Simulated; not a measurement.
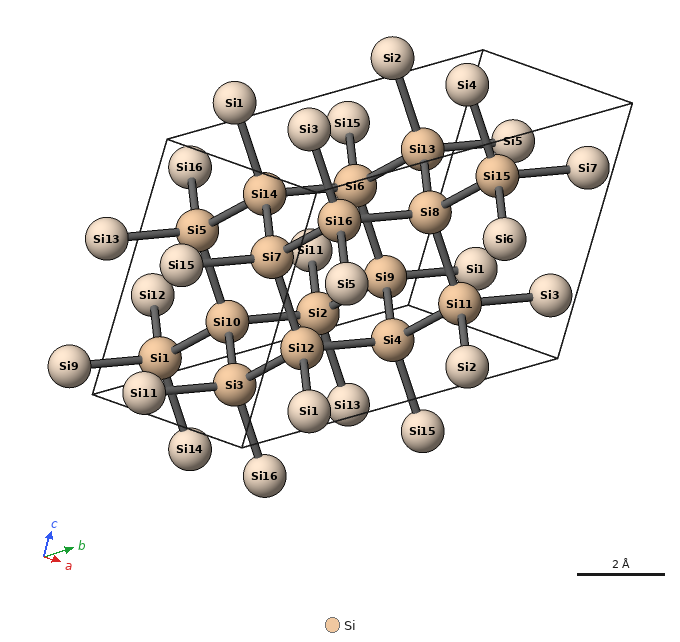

Fig. 1: The input geometry (ball-and-stick view of the cell of the calculation, seen slightly off an axis; neighbours outside the cell are drawn fainter; atoms are numbered from 1 in the order of the input). Near neighbours in the crystal (not all of them lie inside the picture): Si has 4 Si at 2.36 Å.

Run report: Si, single-point calculation

- system: Si (Fd-3m, 16 atoms in the cell)
- method: DFT HSE06, scalar-relativistic, plane waves, PAW, no spin polarisation (unnamed code)

The structure derives from a Materials Project entry. It belongs to a series of runs on one base structure; here: the perfect crystal in a cell of 16 atoms. Figures and captions count atoms from 1; the log counts them from 0 in places.

**The program's output**
```
Warning: output.stress: scf.convergence.dr2_threshold = 1e-7 eV (the SCF's general default) is looser than the 1.6e-9 eV advised for a printed stress (1e-10 eV for each atom of the cell: 16). What an SCF threshold leaves in a stress goes as its square root, and in the free energy as the threshold itself, and one threshold admits the most on a small cell: of the crystals measured, under no hybrid functional and no lock of the moments, on runs that ended without the residual-converged pass, on stresses that held no estimate of that error, the worst erred by over 100 MPa in a component at 1e-7 eV an atom and by under 5 at 1e-10. Set scf.convergence.dr2_threshold to 1.6e-9 eV or tighter. The threshold is an SCF's pass mark: one that does not reach it within its budget of iterations ends unconverged, or closes short of it on a stop that the run arms, and scf.convergence.dr2_threshold's page says what that costs each kind of run
Warning: output.stress: scf.exx.energy_threshold = 1e-6 eV is looser than the 1.6e-7 eV advised for a stress under a hybrid functional (1e-8 eV for each atom of the cell: 16). Every SCF of the exchange loop can meet its threshold on dr2 while the loop round them stops early: no threshold on dr2 bounds what that leaves in the stress. Set scf.exx.energy_threshold to 1.6e-7 eV or tighter. The threshold is the loop's pass mark: a loop that does not reach it within its budget of cycles ends unconverged, and scf.exx.energy_threshold's page has the law
Engine: dft, x86_64-unknown-linux-gnu
Pseudopotentials: kind: paw
Pseudopotential: Si, paw, valence charge 4, recommended cutoff 420 eV (normal), Si.paw
Functional definition: HSE06
  parameter a = 0.25
  parameter omega = 0.11/bohr
  exchange = pbe_x - a*pbe_x_sr(omega) + a*exact_x_sr(omega)
  correlation = pbe_c
Crystal: 16 atoms, lattice volume = 322.050 Å³
Basis set: ecut = 420 eV, 6231 PW (Γ), exchange–correlation on 108×108×108 points (8 copies of the dense FFT grid, shifted against one another)
Bands: 48, of which v1, the nominal top of the filled ones, is band 32 counted from 1 (31 counted from 0)
Symmetry: 384 space group operations
Space group: Fd-3m (ITA 227), of the structure as read, at distance tolerance 6.9e-5 Å
k-points: 3 of 8
Non-local potential: Si, projectors of the file, l = 0: 2, l = 1: 2, l = 2: 2
PAW form: soft (Blöchl's): semilocal exchange-correlation on the pseudo side does not see the compensation charge
PAW frozen core: Si, regenerated for the run's functional, and the local potential with it (the file was generated under x = pbe(κ = 0.804, μ = 0.2195149727645171), c = pbe(β = 0.06672455060314922))
PAW one-centre angular grid: Si, 110 points (default); XC on 64 Gauss nodes
Initial density: superposition of atomic densities (neutral atoms: chi_scale 0, normalization atom), corrected by the library's trained network
Initial wavefunctions: pseudopotential atomic-orbital guess
Functional: x = pbe(κ = 0.804, μ = 0.2195149727645171), c = pbe(β = 0.06672455060314922), warm-up for x = pbe(κ = 0.804, μ = 0.2195149727645171) + 0.25 (exact − pbe) at short range (hse, ω = 0.20786987370883472 Å⁻¹), c = pbe(β = 0.06672455060314922); HSE06 as pw.x's `hse` composes it (authors' and Libxc's form: `xc: wpbeh`)
SCF iter   1: F=—  HF=-10171.381767 eV  |F-HF|=—  |Δ(HF+E_count)|=         —  Δρ=1.53e-3  dr2=1.13e-2  ethr=1.77e-3  ⟨swp⟩=8.0  Hψ=752  notcnv=0
preconditioner: auto → none  [insulator: Δε(μ)=0.711 eV  Ē_g=7.989 eV  σ=0.010 eV  W_gap=1.00  n_scr=58 (ndim 8)  ℏωp=16.6 eV  f_vac=0.000  D(μ)=0.00/eV (n_scr^D=0)]
SCF iter   2: F=—  HF=-10171.382474 eV  |F-HF|=—  |Δ(HF+E_count)|=   7.07e-4  Δρ=7.36e-4  dr2=2.20e-3  ethr=1.77e-5  ⟨swp⟩=8.0  Hψ=492  notcnv=0
iter 3 solved again at ethr=3.54e-8 eV; its pass at ethr=3.44e-6 eV (dr2=2.27e-5 eV) is discarded
SCF iter   3: F=-10171.382665 eV  HF=-10171.382659 eV  |F-HF|=5.75e-6  |Δ(HF+E_count)|=   1.85e-4  Δρ=1.09e-4  dr2=2.90e-5  ethr=3.54e-8  ⟨swp⟩=4.3  Hψ=702  notcnv=0
eigensolver tolerance schedule calibrated: the retry pair's looser diagonalisation under-reported the residual by θ = 0.22 (0.11/decade); ethr = c·dr2/N_el runs at the constant in force after the calibration composes with the one it found (an armed cap, an earlier calibration), c = 8.2e-2
SCF 1 stopped early in 3 iterations: F = -10171.382665 eV  dr2 = 2.90e-5
  greatest PAW one-centre occupation: 0.625 electrons in one spin orbital (limit 2), on the Si atom at site 15 (counted from 0), in its partial waves of l = 0
Initial density: handed on by an earlier stage of this run
Initial wavefunctions: those handed on with the density
Functional: x = pbe(κ = 0.804, μ = 0.2195149727645171) + 0.25 (exact − pbe) at short range (hse, ω = 0.20786987370883472 Å⁻¹), c = pbe(β = 0.06672455060314922); HSE06 as pw.x's `hse` composes it (authors' and Libxc's form: `xc: wpbeh`)
Exchange kernel: α = 0.2500, screened, ω = 0.2079 Å⁻¹, Wigner–Seitz truncation, v(0) = 1020.7912 eV·Å³, q-mesh 2×2×2, nearest image of the exchange supercell L = 15.39 Å, pair-density grid 32×32×32, without the augmentation charges, whose exchange is taken in its separable form by FFT convolution over the k-point mesh (sized by the pseudopotential files, 45×45×45 at the most), smooth part of the exact exchange by density-matrix convolution
Frozen-core exchange: fock
SCF iter   1: F=—  HF=-10179.326205 eV  |F-HF|=—  |Δ(HF+E_count)|=         —  Δρ=2.92e-3  dr2=2.19e-2  ethr=4.54e-7  ⟨swp⟩=8.7  Hψ=806  notcnv=0
preconditioner: auto → none  [insulator: Δε(μ)=1.278 eV  Ē_g=9.182 eV  σ=0.010 eV  W_gap=1.00  n_scr=58 (ndim 8)  ℏωp=16.6 eV  f_vac=0.000  D(μ)=0.00/eV (n_scr^D=0)]
SCF iter   2: F=—  HF=-10179.317253 eV  |F-HF|=—  |Δ(HF+E_count)|=   8.95e-3  Δρ=1.34e-3  dr2=5.99e-3  ethr=4.54e-7  ⟨swp⟩=4.0  Hψ=444  notcnv=0
SCF iter   3: F=—  HF=-10179.340048 eV  |F-HF|=—  |Δ(HF+E_count)|=   2.28e-2  Δρ=5.08e-4  dr2=6.11e-4  ethr=4.54e-7  ⟨swp⟩=4.7  Hψ=497  notcnv=0
SCF iter   4: F=—  HF=-10179.339846 eV  |F-HF|=—  |Δ(HF+E_count)|=   2.02e-4  Δρ=6.73e-5  dr2=7.07e-5  ethr=4.54e-7  ⟨swp⟩=2.0  Hψ=245  notcnv=0
SCF iter   5: F=-10179.340503 eV  HF=-10179.340514 eV  |F-HF|=1.10e-5  |Δ(HF+E_count)|=   6.68e-4  Δρ=8.71e-5  dr2=2.27e-5  ethr=1.03e-8  ⟨swp⟩=4.7  Hψ=452  notcnv=0
SCF 2 stopped early in 5 iterations: F = -10179.340503 eV  dr2 = 2.27e-5
  greatest PAW one-centre occupation: 0.630 electrons in one spin orbital (limit 2), on the Si atom at site 15 (counted from 0), in its partial waves of l = 0
hybrid outer 1: dexx = +2.987e-2 eV, tail = 6.35e-5 eV
Exchange kernel: α = 0.2500, screened, ω = 0.2079 Å⁻¹, Wigner–Seitz truncation, v(0) = 1020.7912 eV·Å³, q-mesh 2×2×2, nearest image of the exchange supercell L = 15.39 Å, pair-density grid 32×32×32, without the augmentation charges, whose exchange is taken in its separable form by FFT convolution over the k-point mesh (sized by the pseudopotential files, 45×45×45 at the most), smooth part of the exact exchange by density-matrix convolution
Frozen-core exchange: fock
SCF iter   1: F=—  HF=-10179.340296 eV  |F-HF|=—  |Δ(HF+E_count)|=         —  Δρ=1.57e-5  dr2=5.59e-7  ethr=4.96e-7  ⟨swp⟩=5.0  Hψ=340  notcnv=0
preconditioner: auto → none  [insulator: Δε(μ)=1.323 eV  Ē_g=9.199 eV  σ=0.010 eV  W_gap=1.00  n_scr=58 (ndim 8)  ℏωp=16.6 eV  f_vac=0.000  D(μ)=0.00/eV (n_scr^D=0)]
SCF iter   2: F=—  HF=-10179.340296 eV  |F-HF|=—  |Δ(HF+E_count)|=   1.97e-7  Δρ=7.37e-6  dr2=8.03e-8  ethr=6.87e-10  ⟨swp⟩=4.0  Hψ=374  notcnv=0
SCF iter   3: F=—  HF=-10179.340296 eV  |F-HF|=—  |Δ(HF+E_count)|=   1.17e-8  Δρ=1.96e-6  dr2=4.72e-8  ethr=7.59e-11  ⟨swp⟩=3.3  Hψ=355  notcnv=0
SCF iter   4: F=-10179.340297 eV  HF=-10179.340297 eV  |F-HF|=4.74e-9  |Δ(HF+E_count)|=   1.66e-7  Δρ=1.26e-6  dr2=7.68e-9  ethr=2.20e-11  ⟨swp⟩=4.7  Hψ=412  notcnv=0
SCF 3 converged in 4 iterations: F = -10179.340297 eV  dr2 = 7.68e-9
  Residual-converged pass: ⟨swp⟩=2.0  Hψ=358  notcnv=0  max |occ|·‖R‖ = 2.4e-6 eV (tolerance 2.4e-6 eV)  dr2=7.60e-9  dr2_onsite=1.14e-10  max |Δocc| = 0.0e0
```

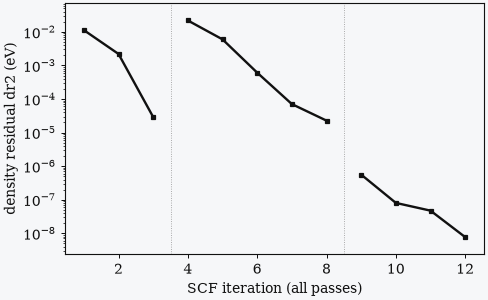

Fig. 2: Convergence of the self-consistent field: density residual dr2 against the SCF iteration. The run starts with a semilocal functional; after that each stretch between dotted lines is one SCF of the hybrid functional between two exact rebuilds of the exchange operator by the outer loop. Early passes are stopped at a loose threshold. The passes take 3, 5 and 4 iterations.

```
hybrid outer 2: dexx = +2.733e-7 eV, tail = 1.84e-8 eV, Δε = 1.20e-3 eV (about 4.41e-5 eV left of the loop's levels)
hybrid SCF converged: 2 outer / 9 inner (+3 warm-up), last move |dexx| = 2.73e-7 eV, tail = 1.84e-8 eV
Stability not checked: this state was not tested for a lower state beside it, because the functional holds exact exchange (a hybrid, or Hartree-Fock), whose exchange loop this test does not read (fock_operator; see scf.lower_state_search)
Free energy (F): -10179.340297 eV
Frozen-core exchange: fock
Harris-Foulkes:  -10179.340297 eV  (|F-HF|=4.74e-9)
Internal energy: -10179.340297 eV  (E = F + TS)
E sigma→0 (E₀):  -10179.340297 eV
Fermi energy:    6.505189 eV
--- Per-component energies (eV) ---
  E_band       = 20.398976
  E_kinetic    = 650.930617
  E_local      = -436.223853  (includes V_loc(G=0)·N_el)
  E_nonlocal   = 404.150023
  E_hartree    = 122.352301
  E_xc         = -719.923436
  E_vxc        = -611.156217  (∫ρ·V_xc dr)
  E_exx        = -89.698211  (= α·E_x^exact, valence–valence)
  E_paw        = -8284.988072  (= ΣΔE_a)
  E_vpaw       = -52.611728  (= ΣTr[D̂ρ^β])
  E_aug_tail   = 0.000097  (compensation charges beyond the density's cutoff)
  E_ewald      = -1824.993905
  E_core_change = -0.945861  (= ΣΔE_core)
  E_smearing   = -0.000000  (= −TS)
  E_closure    = 0.000002  (closes the sum)
  Σ components = -10179.340297   (vs F -10179.340297, Δ=1.82e-12)
--- Forces (eV/Å), atoms counted from 1 ---
  atom   1  Si    -0.00000000    -0.00000000    -0.00000000
  atom   2  Si     0.00000000    -0.00000000    -0.00000000
  atom   3  Si    -0.00000000     0.00000000    -0.00000000
  atom   4  Si    -0.00000000     0.00000000    -0.00000000
  atom   5  Si     0.00000000    -0.00000000    -0.00000000
  atom   6  Si     0.00000000    -0.00000000    -0.00000000
  atom   7  Si    -0.00000000    -0.00000000    -0.00000000
  atom   8  Si    -0.00000000     0.00000000     0.00000000
  atom   9  Si    -0.00000000     0.00000000     0.00000000
  atom  10  Si    -0.00000000    -0.00000000    -0.00000000
  atom  11  Si    -0.00000000     0.00000000     0.00000000
  atom  12  Si    -0.00000000     0.00000000     0.00000000
  atom  13  Si     0.00000000    -0.00000000     0.00000000
  atom  14  Si     0.00000000    -0.00000000     0.00000000
  atom  15  Si    -0.00000000     0.00000000     0.00000000
  atom  16  Si    -0.00000000     0.00000000     0.00000000
  max |Σ_I F_I| component: 6.86e-16 eV/Å
--- Stress (GPa, compression-positive) ---
        0.570165      -0.000000       0.000000
        0.000000       0.570165       0.000000
       -0.000000      -0.000000       0.570165
  P = ⅓ Tr σ = 0.5702 GPa (5.702 kbar)
--- Band table (eV) ---
  k-point 0: bands = ["-7.3755", "-4.7971", "-4.7971", "-4.7971", "-4.7971", "-2.7758", "-2.7758", "-2.7758", "-2.7758", "-2.7758", "-2.7758", "-1.8158", "-1.8158", "-1.8158", "-1.8158", "2.7280", "2.7280", "2.7280", "2.7280", "2.7280", "2.7280", "4.5395", "4.5395", "4.5395", "4.5395", "4.5395", "4.5395", "4.5395", "4.5395", "5.8436", "5.8436", "5.8436", "7.1668", "7.1668", "7.1668", "7.1668", "7.1668", "7.1668", "8.1050", "8.1050", "8.1050", "8.1050", "9.1797", "9.1797", "9.1797", "9.9900", "9.9900", "9.9900"]
  k-point 1: bands = ["-6.4927", "-6.4927", "-4.3664", "-4.3664", "-4.3664", "-4.3664", "-4.3664", "-4.3664", "-1.1692", "-1.1692", "-1.1692", "-1.1692", "-1.1692", "-1.1692", "1.5891", "1.5891", "2.0477", "2.0477", "2.0477", "2.0477", "2.0477", "2.0477", "3.4496", "3.4496", "3.4496", "3.4496", "3.4496", "3.4496", "5.0364", "5.0364", "5.0364", "5.0364", "8.0332", "8.0332", "8.0332", "8.0332", "8.0332", "8.0332", "8.6253", "8.6253", "10.1775", "10.1775", "10.1775", "10.1775", "11.1181", "11.1181", "11.1181", "11.1181"]
  k-point 2: bands = ["-6.1804", "-6.1804", "-5.1150", "-5.1150", "-5.1150", "-5.1150", "-2.5962", "-2.5962", "-2.5962", "-2.5962", "-0.1620", "-0.1620", "-0.1620", "-0.1620", "1.6934", "1.6934", "1.6934", "1.6934", "1.8101", "1.8101", "1.8101", "1.8101", "2.0411", "2.0411", "3.8095", "3.8095", "3.8095", "3.8095", "4.4158", "4.4158", "4.4158", "4.4158", "7.6187", "7.6187", "9.0472", "9.0472", "9.0472", "9.0472", "9.7477", "9.7477", "10.8950", "10.8950", "10.8950", "10.8950", "11.5899", "11.5899", "11.5899", "11.5899"]
```

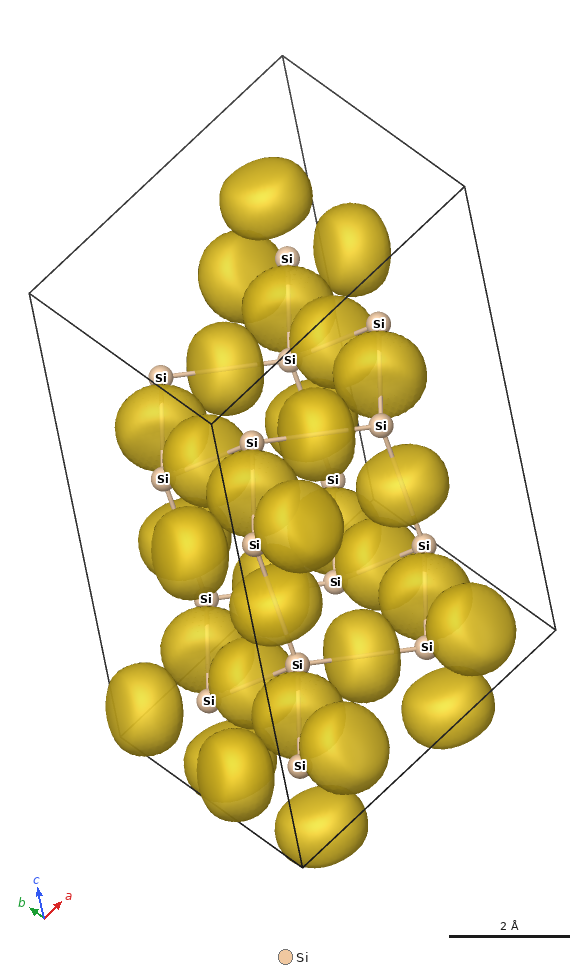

Fig. 3: Isosurface of the electron localisation function at 0.75 (yellow), seen slightly off an axis. Only the valence region is drawn (cores and ρ < 0.01 e/Å³ removed). Sticks mark near contacts. The outline is the calculation cell. Core electrons are frozen (PAW), so the fields are smoothed inside the atomic spheres.

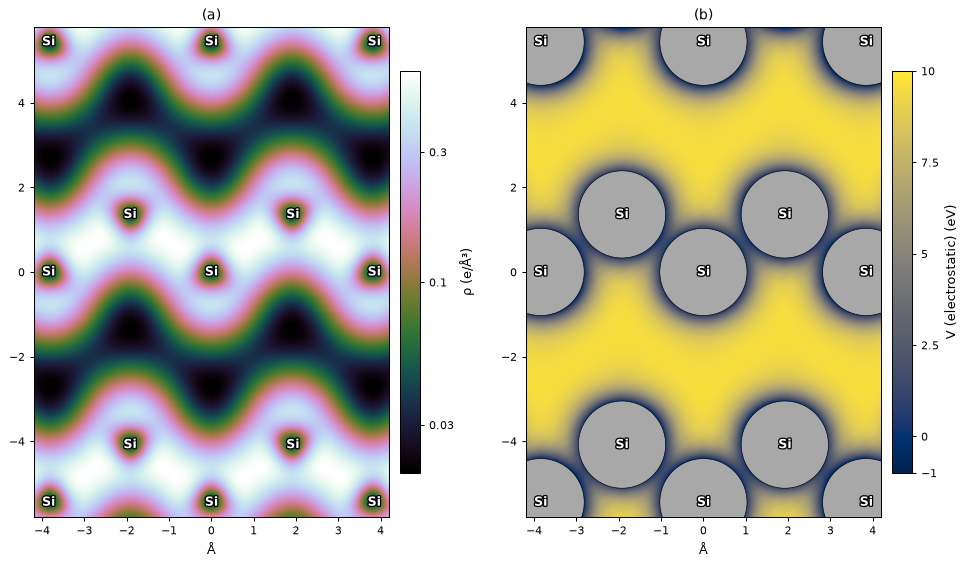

Fig. 4: (a) valence electron density; (b) electrostatic potential (local pseudopotential plus Hartree) felt by an electron on the (101̄) plane of the calculation cell. Grey discs, where drawn, cover atomic cores. Atoms in the plane: Si. Si–Si (2.36 Å): ρ is about 0.59 e/Å³ halfway, a local maximum along the line. Away from the nuclei the density in this plane falls to 0.02 e/Å³ at its lowest. Outside the cores the potential energy rises away from the atoms and is highest about 2.4 Å from the nearest atoms; outside the discs it spans about 10 eV, and its zero is arbitrary.

This output came from the following input.

**The input**
```yaml
crystal:
  lattice:
    - [0.0, 5.4404026684, -5.4404026684]
    - [5.4404026684, 5.4404026684, 0.0]
    - [5.4404026684, 0.0, -5.4404026684]
  atoms:
    - { symbol: Si, position: [0.125, 0.125, 0.125] }
    - { symbol: Si, position: [0.125, 0.625, 0.125] }
    - { symbol: Si, position: [0.625, 0.125, 0.125] }
    - { symbol: Si, position: [0.625, 0.625, 0.125] }
    - { symbol: Si, position: [0.125, 0.125, 0.625] }
    - { symbol: Si, position: [0.125, 0.625, 0.625] }
    - { symbol: Si, position: [0.625, 0.125, 0.625] }
    - { symbol: Si, position: [0.625, 0.625, 0.625] }
    - { symbol: Si, position: [0.25, 0.75, 0.25] }
    - { symbol: Si, position: [0.25, 0.25, 0.25] }
    - { symbol: Si, position: [0.75, 0.75, 0.25] }
    - { symbol: Si, position: [0.75, 0.25, 0.25] }
    - { symbol: Si, position: [0.25, 0.75, 0.75] }
    - { symbol: Si, position: [0.25, 0.25, 0.75] }
    - { symbol: Si, position: [0.75, 0.75, 0.75] }
    - { symbol: Si, position: [0.75, 0.25, 0.75] }
basis:
  ecutwfc: 420
  xc_grid: 2
kpoints:
  mp_grid: { grid: [2, 2, 2], shift: [0.0, 0.0, 0.0] }
hamiltonian:
  xc: hse06
scf:
  occupations: { method: gaussian, width: 0.01 }
output:
  forces: true
  stress: true
  eigenvalues: true
  write_density: true
  write_potential: true
  elf: true
  volumetric_format: npy
```

Launch command:
```bash
dft run input.yaml --threads 8 --pin off --max-ram 20480MiB --backend cpu --events-out ev --progress --plain --runs-dir out
```

**Results in brief**

| quantity | value |
| --- | --- |
| outcome | converged |
| space group (tolerance 0.01 Å) | Fd-3m (227) |
| electrons treated | 64 |
| free energy | −10179.3403 eV |
| Fermi energy | 6.505 eV |
| gap on the k-point mesh | 1.32 eV |
| pressure | 0.57 GPa |
| largest force (length of the vector) | under 0.001 eV/Å |
| hardware | 8 threads of AMD EPYC (Zen 3), 32 GiB of memory available, shared host |
| wall time | 9.5 s (CPU time 58 s) |
| peak memory | 1.9 GiB |

**Remarks**

Warnings of the run: the exchange loop's threshold is looser than advised for the stress; the SCF threshold is looser than advised for the printed stress.
